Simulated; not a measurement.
# Moving the knobs of a GW run on TiO2 (Rutile)

Aim: change settings of a G0W0 run on TiO2 (Rutile) and see what moves.

Main program and level: unnamed code; G0W0 on PBE, plane waves, PAW; PAW set soft_1.

## (1) Set-up

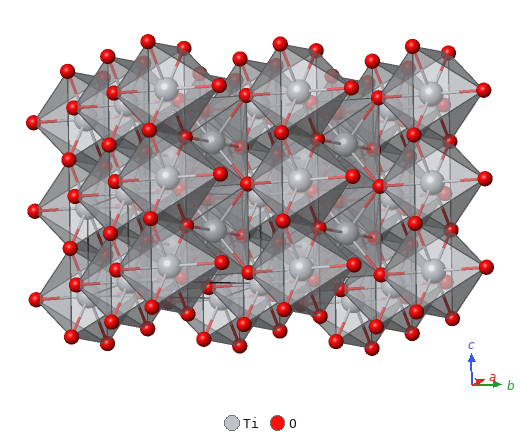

Start, viewed slightly off an axis; titanium light grey, oxygen red. 2×2×2 cells are drawn. Some periodic images of atoms are drawn too.

The cell and positions come from the Crystallography Open Database and are kept as given unless a step says otherwise.

## (2) The base run: 4×4×4 mesh, 141 empty bands, screening to 100 eV, PAW set soft_1 files

Now the one-shot GW correction: screening in the RPA, then the self-energy of the levels asked for. This step takes PAW set soft_1 files.

File input.yaml:

```yaml
crystal:
  lattice:
    - [4.5922, 0.0, 0.0]
    - [0.0, 4.5922, 0.0]
    - [0.0, 0.0, 2.9574]
  atoms:
    - { symbol: Ti, position: [0.0, 0.0, 0.0] }
    - { symbol: Ti, position: [0.5, 0.5, 0.5] }
    - { symbol: O, position: [0.30496, 0.30496, 0.0] }
    - { symbol: O, position: [0.19504, 0.80496, 0.5] }
    - { symbol: O, position: [0.69504, 0.69504, 0.0] }
    - { symbol: O, position: [0.80496, 0.19504, 0.5] }
kpoints:
  mp_grid: { grid: [4, 4, 4] }
hamiltonian:
  xc: pbe
  pseudopotentials: { kind: paw, paw: { folder: soft_1 } }
scf:
  occupations: { method: fixed }
gw:
  n_empty_bands: 141
  ecut_chi: 100
  qp_bands: [v2, c2]
  qp_kpoints: band_edges
  screening: { model: contour_deformation }
```

On the command line:

```bash
dft run input.yaml --threads 2 --pin off --max-ram 73728MiB --backend cuda --events-out ev --progress --plain --runs-dir out --devices 1 --max-vram 13GiB
```

Numbers of over 12 decimals in the logs are rounded to 6 here.

The log of the run:

```text
GPUs: using 1 of 1 available (devices: 1).
Engine: dft, x86_64-unknown-linux-gnu
Pseudopotentials: kind: paw
Pseudopotential: Ti, paw, valence charge 12, recommended cutoff 420 eV (normal), soft_1/Ti.paw
Pseudopotential: O, paw, valence charge 6, recommended cutoff 420 eV (normal), soft_1/O.paw
Functional definition: PBE
  parameter kappa = 0.804
  parameter beta = 0.066725
  exchange = pbe_x(kappa = kappa, mu = beta*pi^2/3)
  correlation = pbe_c(beta = beta)
device memory: the entry about to start is reckoned to put 0.8 GiB on a device that reports 35.6 GiB free (of which the cap on the GPU budget leaves the run 13.0 GiB)
GPU FFT provider: cuFFT
GPU libraries: cuBLAS 13.8.2, cuFFT 12.4.0, cuSOLVER 12.3.4
Crystal: 6 atoms, lattice volume = 62.367 Å³
Basis set: ecut = 420 eV, 1217 PW (Γ)
Bands: 30, of which v1, the nominal top of the filled ones, is band 24 counted from 1 (23 counted from 0)
Symmetry: 16 space group operations
Space group: P42/mnm (ITA 136), of the structure as read, at distance tolerance 4.0e-5 Å
k-points: 18 of 64
Non-local potential: Ti, projectors of the file, l = 0: 3, l = 1: 2, l = 2: 3, l = 3: 1
Non-local potential: O, projectors of the file, l = 0: 2, l = 1: 2, l = 2: 1
PAW form: soft (Blöchl's): semilocal exchange-correlation on the pseudo side does not see the compensation charge
PAW one-centre angular grid: Ti, 590 points (default); XC on 64 Gauss nodes
PAW one-centre angular grid: O, 110 points (default); XC on 64 Gauss nodes
Initial density: superposition of atomic densities (chi_scale 0.1, normalization cell, long waves kept (reshape's long-wave potential 0.00 eV rms))
Initial wavefunctions: pseudopotential atomic-orbital guess
GPU buffer pool allocated for 20480 grid points (all kernels)
GPU transforms: local potential and band sums: pruned to the plane-wave sphere, on 32×32×20
Functional: x = pbe(κ = 0.804, μ = 0.219515), c = pbe(β = 0.066725)
SCF iter   1: F=—  HF=-7277.513915 eV  |F-HF|=—  |Δ(HF+E_count)|=         —  Δρ=6.60e-2  dr2=2.64e0  ethr=3.10e-3  ⟨swp⟩=4.1  Hψ=1721  notcnv=0  defer=50
preconditioner: auto → Resta (q_TF=auto, 2.612 Å⁻¹)  ε∞=8.5  [insulator: Δε(μ)=2.158 eV  Ē_g=9.708 eV  n_scr=18 (ndim 8)  ℏωp=26.6 eV  f_vac=0.000  ε∞_Penn≈8.5]
SCF iter   2: F=—  HF=-7277.317783 eV  |F-HF|=—  |Δ(HF+E_count)|=   1.96e-1  Δρ=3.85e-2  dr2=7.38e-1  ethr=3.10e-3  ⟨swp⟩=2.1  Hψ=953  notcnv=0  defer=36
SCF iter   3: F=—  HF=-7277.281653 eV  |F-HF|=—  |Δ(HF+E_count)|=   3.61e-2  Δρ=2.29e-2  dr2=3.39e-1  ethr=1.54e-3  ⟨swp⟩=2.0  Hψ=824  notcnv=0  defer=41
SCF iter   4: F=—  HF=-7277.270847 eV  |F-HF|=—  |Δ(HF+E_count)|=   1.08e-2  Δρ=4.91e-3  dr2=1.40e-2  ethr=7.06e-4  ⟨swp⟩=2.8  Hψ=1029  notcnv=0  defer=29
[...]
E_xc         = -520.811120
  E_vxc        = -659.171013  (∫ρ·V_xc dr)
  E_paw        = -2730.072885  (= ΣΔE_a)
  E_vpaw       = -512.654845  (= ΣTr[D̂ρ^β])
  E_aug_tail   = 0.002929  (compensation charges beyond the density's cutoff)
  E_ewald      = -3597.094824
  E_smearing   = -0.000000  (= −TS)
  E_closure    = -0.000000  (closes the sum)
  Σ components = -7277.279843   (vs F -7277.279843, Δ=0.00e0)
--- Band table (eV; the first three rows and the last of 18) ---
  k-point 0: bands = [... 20 lower, 8.3824, 8.6410, 8.6410, 9.0712, 10.9662, 11.2760, 11.4978, 11.5890, ... 2 higher]
  k-point 1: bands = [... 20 lower, 7.2986, 7.6037, 7.6037, 8.6092, 11.3173, 11.6462, 11.9241, 12.2275, ... 2 higher]
  k-point 2: bands = [... 20 lower, 6.7144, 6.7144, 7.6506, 7.6506, 12.0554, 12.0554, 12.2526, 12.2526, ... 2 higher]
  k-point 17: bands = [... 20 lower, 7.7971, 7.7971, 8.4049, 8.4049, 11.6817, 11.6817, 12.2981, 12.2981, ... 2 higher]
--- G₀W₀: contour deformation, 6 samples at zero and on the imaginary axis and 1 off it, 64 q-points, 141 empty bands' worth ---
  eigenvalues of the whole cell's RPA ε∞ on this k-mesh (on a slab, of 1 + 4πα/V) = 7.3067, 7.3067, 9.1174; static W/v taken at q = 0 is 0.121518
  bands read: the sum over 165 bands ends inside a degenerate multiplet in 11 slots, whose members it reads at an even weight; the widest, k=2: bands 165 to 166 (counted from 1) at 1/2 each
  gw.qp_kpoints: band_edges: 14 of 18 stored k-points solved, in 1 pass; an edge of the gap read off the rows below is read off those points alone
    valence top: of the k-points left out ik 7 came nearest to being solved in a further pass, in band 24 (counted from 1, as in the quasiparticle table): it holds the edge there only if its correction is more favourable than any solved in that band by at least 0.843 eV; those differ by 0.140 eV
    conduction bottom: of the k-points left out ik 5 came nearest to being solved in a further pass, in band 26 (counted from 1, as in the quasiparticle table): it holds the edge there only if its correction is more favourable than any solved in that band by at least 0.522 eV; those differ by 0.154 eV
    ik  band        ε_KS         Σx   Σc(E_QP)       V_xc       Z   E_QP_lin       E_QP  E_QP is
     0    23      8.6410   -26.2010     4.6086   -21.5703  0.7200     8.6189     8.6189  root
     0    24      9.0712   -26.1163     4.7754   -21.3290  0.7086     9.0592     9.0593  root
     0    25     10.9662   -13.3537    -6.9632   -21.7083  0.7191    12.4081    12.3575  root
     0    26     11.2760   -13.3679    -6.6575   -21.3217  0.7202    12.6160    12.5723  root
     1    23      7.6037   -25.2849     4.2369   -21.0250  0.7150     7.5807     7.5807  root
     1    24      8.6092   -25.5036     4.9060   -20.5165  0.7043     8.5281     8.5283  root
     1    25     11.3173   -13.4437    -7.1232   -21.8917  0.7075    12.6923    12.6421  root
     1    26     11.6462   -13.9505    -7.1147   -22.4896  0.7116    13.1285    13.0706  root
[...]
17    23      8.4049   -26.2457     4.8296   -21.3387  0.7137     8.3274     8.3276  root
    17    24      8.4049   -26.2457     4.8296   -21.3387  0.7137     8.3274     8.3276  root
    17    25     11.6817   -13.8504    -6.8446   -21.9685  0.7015    13.0039    12.9552  root
    17    26     11.6817   -13.8504    -6.8446   -21.9685  0.7015    13.0039    12.9552  root
[key lines of the parts left out:]
SCF converged after 9 iterations
Free energy (F): -7277.279843 eV
Fermi energy:    9.071151 eV
```

The job ended after 11 s (1 × NVIDIA H100 80GB HBM3 (shared by 6 runs) with 2 threads of AMD EPYC 7R13 (Zen 3), shared host; peak memory 1.1 GiB; 12 s of CPU time).

Reading the cycles: dr2 is the Hartree energy of the density residual (eV), the measure of convergence; HF is the Harris–Foulkes estimate of the energy, which meets the free energy F at convergence.

This step gave:

- bands summed: 165
- RPA ε∞ on this mesh (eigenvalues): 7.307, 7.307, 9.117
- plane waves in the screening matrix: 145
- q-points in the mesh: 64
- G0W0 gap on the mesh: 3.233 eV
- k of the valence top: 0, 0, 0
- k of the conduction bottom: 0, -0.5, -0.5
- starting gap on the mesh: 1.895 eV
- Z at the valence top: 0.7086
- Z at the conduction bottom: 0.7190
- least direct G0W0 gap on the computed points: 3.298 eV

The gap on the mesh goes from 1.90 eV to 3.23 eV, a correction of +1.34 eV, though a band edge has moved to another state.

## (3) Variant: larger pair-density box

input.yaml, as its differences from that of step 2:

```diff
@@ -25 +25,2 @@
   screening: { model: contour_deformation }
+  ecutfock_ratio: 2
```

The log of the run:

```text
GPUs: using 1 of 1 available (devices: 1).
[...]
GPU FFT provider: cuFFT
GPU libraries: cuBLAS 13.8.2, cuFFT 12.4.0, cuSOLVER 12.3.4
Crystal: 6 atoms, lattice volume = 62.367 Å³
Basis set: ecut = 420 eV, 1217 PW (Γ)
Bands: 30, of which v1, the nominal top of the filled ones, is band 24 counted from 1 (23 counted from 0)
[... 1 set-up line as in the run before ...]
[...]
k-points: 18 of 64
[...]
GPU buffer pool allocated for 20480 grid points (all kernels)
[...]
SCF iter   1: F=—  HF=-7277.513915 eV  |F-HF|=—  |Δ(HF+E_count)|=         —  Δρ=6.60e-2  dr2=2.64e0  ethr=3.10e-3  ⟨swp⟩=4.1  Hψ=1721  notcnv=0  defer=50
[...]
SCF iter   9: F=-7277.279843 eV  HF=-7277.279843 eV  |F-HF|=4.91e-11  |Δ(HF+E_count)|=   5.19e-8  Δρ=2.51e-6  dr2=3.14e-9  ethr=2.08e-10  ⟨swp⟩=6.9  Hψ=1529  notcnv=0
SCF 1 converged in 9 iterations: F = -7277.279843 eV  dr2 = 3.14e-9
[...]
0    23      8.6410   -26.2010     4.6086   -21.5703  0.7200     8.6189     8.6189  root
     0    24      9.0712   -26.1163     4.7754   -21.3290  0.7086     9.0592     9.0593  root
     0    25     10.9662   -13.3537    -6.9632   -21.7083  0.7191    12.4081    12.3575  root
     0    26     11.2760   -13.3679    -6.6575   -21.3217  0.7202    12.6160    12.5723  root
     1    23      7.6037   -25.2849     4.2369   -21.0250  0.7150     7.5807     7.5807  root
     1    24      8.6092   -25.5036     4.9060   -20.5165  0.7043     8.5281     8.5283  root
     1    25     11.3173   -13.4437    -7.1232   -21.8917  0.7075    12.6923    12.6421  root
     1    26     11.6462   -13.9505    -7.1147   -22.4896  0.7116    13.1285    13.0706  root
[...]
17    23      8.4049   -26.2457     4.8296   -21.3387  0.7137     8.3274     8.3276  root
    17    24      8.4049   -26.2457     4.8296   -21.3387  0.7137     8.3274     8.3276  root
    17    25     11.6817   -13.8504    -6.8446   -21.9685  0.7015    13.0039    12.9552  root
    17    26     11.6817   -13.8504    -6.8446   -21.9685  0.7015    13.0039    12.9552  root
[key lines of the parts left out:]
SCF converged after 9 iterations
Free energy (F): -7277.279843 eV
Fermi energy:    9.071151 eV
```

Run time: 13 s. Hardware: 1 × NVIDIA H100 80GB HBM3 (shared by 6 runs) with 2 threads; peak memory 1.1 GiB; 16 s of CPU time.

The G0W0 gap on the mesh is 3.233 eV.

Against the base:

```tsv
setting	base	variant
ecutfock ratio	-	2
```

```tsv
quantity	variant	base
starting gap on the mesh	1.895	1.895
G0W0 gap on the mesh	3.233	3.233
least direct G0W0 gap on the computed points	3.298	3.298
Z at the valence top	0.709	0.709
Z at the conduction bottom	0.719	0.719
```

## (4) Variant: low screening cutoff

input.yaml, as its differences from that of step 3:

```diff
@@ -20,4 +20,4 @@
 gw:
-  n_empty_bands: 141
-  ecut_chi: 100
+  n_empty_bands: 186
+  ecut_chi: 40
   qp_bands: [v2, c2]
@@ -25,2 +25 @@
   screening: { model: contour_deformation }
-  ecutfock_ratio: 2
```

The log of the run:

```text
GPUs: using 1 of 1 available (devices: 1).
[...]
GPU FFT provider: cuFFT
GPU libraries: cuBLAS 13.8.2, cuFFT 12.4.0, cuSOLVER 12.3.4
Crystal: 6 atoms, lattice volume = 62.367 Å³
Basis set: ecut = 420 eV, 1217 PW (Γ)
Bands: 30, of which v1, the nominal top of the filled ones, is band 24 counted from 1 (23 counted from 0)
[... 1 set-up line as in the run before ...]
[...]
k-points: 18 of 64
[...]
GPU buffer pool allocated for 20480 grid points (all kernels)
[...]
SCF iter   1: F=—  HF=-7277.513915 eV  |F-HF|=—  |Δ(HF+E_count)|=         —  Δρ=6.60e-2  dr2=2.64e0  ethr=3.10e-3  ⟨swp⟩=4.1  Hψ=1721  notcnv=0  defer=50
[...]
SCF iter   9: F=-7277.279843 eV  HF=-7277.279843 eV  |F-HF|=4.91e-11  |Δ(HF+E_count)|=   5.19e-8  Δρ=2.51e-6  dr2=3.14e-9  ethr=2.08e-10  ⟨swp⟩=6.9  Hψ=1529  notcnv=0
SCF 1 converged in 9 iterations: F = -7277.279843 eV  dr2 = 3.14e-9
[...]
0    23      8.6410   -26.2010     4.5480   -21.5703  0.7349     8.5583     8.5584  root
     0    24      9.0712   -26.1163     4.7169   -21.3290  0.7255     9.0007     9.0008  root
     0    25     10.9662   -13.3537    -6.6598   -21.7083  0.7312    12.7403    12.6609  root
     0    26     11.2760   -13.3679    -6.3870   -21.3217  0.7315    12.9096    12.8428  root
     1    23      7.6037   -25.2849     4.2409   -21.0250  0.7273     7.5847     7.5848  root
     1    24      8.6092   -25.5036     4.8314   -20.5165  0.7204     8.4530     8.4535  root
     1    25     11.3173   -13.4437    -6.8016   -21.8917  0.7218    13.0440    12.9637  root
     1    26     11.6462   -13.9505    -6.8155   -22.4896  0.7238    13.4611    13.3698  root
[...]
17    23      8.4049   -26.2457     4.7805   -21.3387  0.7278     8.2781     8.2784  root
    17    24      8.4049   -26.2457     4.7805   -21.3387  0.7278     8.2781     8.2784  root
    17    25     11.6817   -13.8504    -6.5514   -21.9685  0.7164    13.3233    13.2485  root
    17    26     11.6817   -13.8504    -6.5514   -21.9685  0.7164    13.3233    13.2485  root
[key lines of the parts left out:]
SCF converged after 9 iterations
Free energy (F): -7277.279843 eV
Fermi energy:    9.071151 eV
```

It took 25 s on 1 × NVIDIA H100 80GB HBM3 (shared by 6 runs) with 2 threads; peak memory 1.2 GiB; 38 s of CPU time.

Against the base:

```tsv
setting	base	variant
empty bands	141	186
screening cutoff (eV)	100	40
```

```tsv
quantity	variant	base
starting gap on the mesh	1.895	1.895
G0W0 gap on the mesh	3.592	3.233
least direct G0W0 gap on the computed points	3.660	3.298
Z at the valence top	0.725	0.709
Z at the conduction bottom	0.732	0.719
```

## (5) Variant: wavefunction cutoff

input.yaml, as its differences from that of step 4:

```diff
@@ -20,4 +20,4 @@
 gw:
-  n_empty_bands: 186
-  ecut_chi: 40
+  n_empty_bands: 141
+  ecut_chi: 100
   qp_bands: [v2, c2]
@@ -25 +25,3 @@
   screening: { model: contour_deformation }
+basis:
+  ecutwfc: 300
```

The log of the run:

```text
Warning: basis.ecutwfc = 300 eV is below the records' recommended 420 eV, and the density's cutoff is lower with it unless basis.ecutrho_ratio is high enough to keep the records' density cutoff: compare with a run at a higher cutoff
GPUs: using 1 of 1 available (devices: 1).
[...]
GPU FFT provider: cuFFT
GPU libraries: cuBLAS 13.8.2, cuFFT 12.4.0, cuSOLVER 12.3.4
Crystal: 6 atoms, lattice volume = 62.367 Å³
Basis set: ecut = 300 eV, 737 PW (Γ)
Bands: 30, of which v1, the nominal top of the filled ones, is band 24 counted from 1 (23 counted from 0)
[... 1 set-up line as in the run before ...]
[...]
k-points: 18 of 64
[...]
GPU buffer pool allocated for 13122 grid points (all kernels)
[...]
SCF iter   1: F=—  HF=-7276.106760 eV  |F-HF|=—  |Δ(HF+E_count)|=         —  Δρ=6.28e-2  dr2=2.33e0  ethr=3.10e-3  ⟨swp⟩=4.1  Hψ=1677  notcnv=0  defer=57
[...]
0    23      8.6562   -26.1425     4.6211   -21.4788  0.7201     8.6136     8.6136  root
     0    24      9.0872   -26.0491     4.7871   -21.2315  0.7086     9.0567     9.0568  root
     0    25     10.9562   -13.3148    -6.9318   -21.6430  0.7191    12.4040    12.3526  root
     0    26     11.2774   -13.3041    -6.6229   -21.2174  0.7201    12.6113    12.5677  root
     1    23      7.5893   -25.2029     4.2389   -20.9415  0.7138     7.5668     7.5668  root
     1    24      8.6158   -25.4418     4.9098   -20.4403  0.7042     8.5239     8.5241  root
     1    25     11.3042   -13.4190    -7.0801   -21.8297  0.7076    12.6858    12.6348  root
     1    26     11.6348   -13.8989    -7.0837   -22.4095  0.7115    13.1204    13.0617  root
[...]
17    23      8.3899   -26.2012     4.8454   -21.2741  0.7131     8.3080     8.3082  root
    17    24      8.3899   -26.2012     4.8454   -21.2741  0.7131     8.3080     8.3082  root
    17    25     11.6924   -13.7845    -6.7950   -21.8403  0.7012    13.0014    12.9531  root
    17    26     11.6924   -13.7845    -6.7950   -21.8403  0.7012    13.0014    12.9531  root
[key lines of the parts left out:]
SCF converged after 8 iterations
Free energy (F): -7275.870781 eV
Fermi energy:    9.087217 eV
```

Elapsed: 22 s, on 1 × NVIDIA H100 80GB HBM3 (shared by 6 runs) with 2 threads; peak memory 1.1 GiB.

The G0W0 gap on the mesh is 3.232 eV.

Against the base:

```tsv
setting	base	variant
typed cutoff	-	300
```

```tsv
quantity	variant	base
starting gap on the mesh	1.869	1.895
G0W0 gap on the mesh	3.232	3.233
least direct G0W0 gap on the computed points	3.296	3.298
Z at the valence top	0.709	0.709
Z at the conduction bottom	0.719	0.719
```

## (6) Results

| Item | Value |
| --- | --- |
| base | 3.23 eV, 11 s |
| larger pair-density box | 3.23 eV, 13 s |
| low screening cutoff | 3.59 eV, 25 s |
| wavefunction cutoff | 3.23 eV, 22 s |

Larger pair-density box: the gap moves by +0.00 eV. Low screening cutoff: the gap moves by +0.36 eV and the time by a factor of 2.3; such settings are too crude to quote. The variant differs from the base in empty bands and screening cutoff together, so the change can't be laid to one of them. Wavefunction cutoff: the gap moves by −0.001 eV and the time by a factor of 2.0 (the plane-wave cutoff goes from 420 to 300 eV). All runs here use a coarse mesh and modest cutoffs; they test settings and are not final values. The 4×4×4 mesh is coarse for this cell (its supercell is 12 Å along the shortest edge). The RPA ε∞ on it, from the PBE start, is 7.31 and 9.12; such meshes misread the long-range screening, most where the gap is narrow.

[Paths, hosts, dates, memory and timing lines, banners, echoed tables and standing remarks are left out of the program output.]

[Logs are printed without paths, hosts, clocks, repeated set-up lines and the standing remarks that a program may print on its own settings, such as how far it seeks lower states.]

[Runs of the session that timed out or met a known fault of the program may be left out.]

[Cells called generated may have been cut or substituted from an entry of the Crystallography Open Database or the Materials Project.]

[Hosts, paths, dates, database ids (printed as entryN), source tags and the programs' standing remarks are cut or masked in the printed files.]
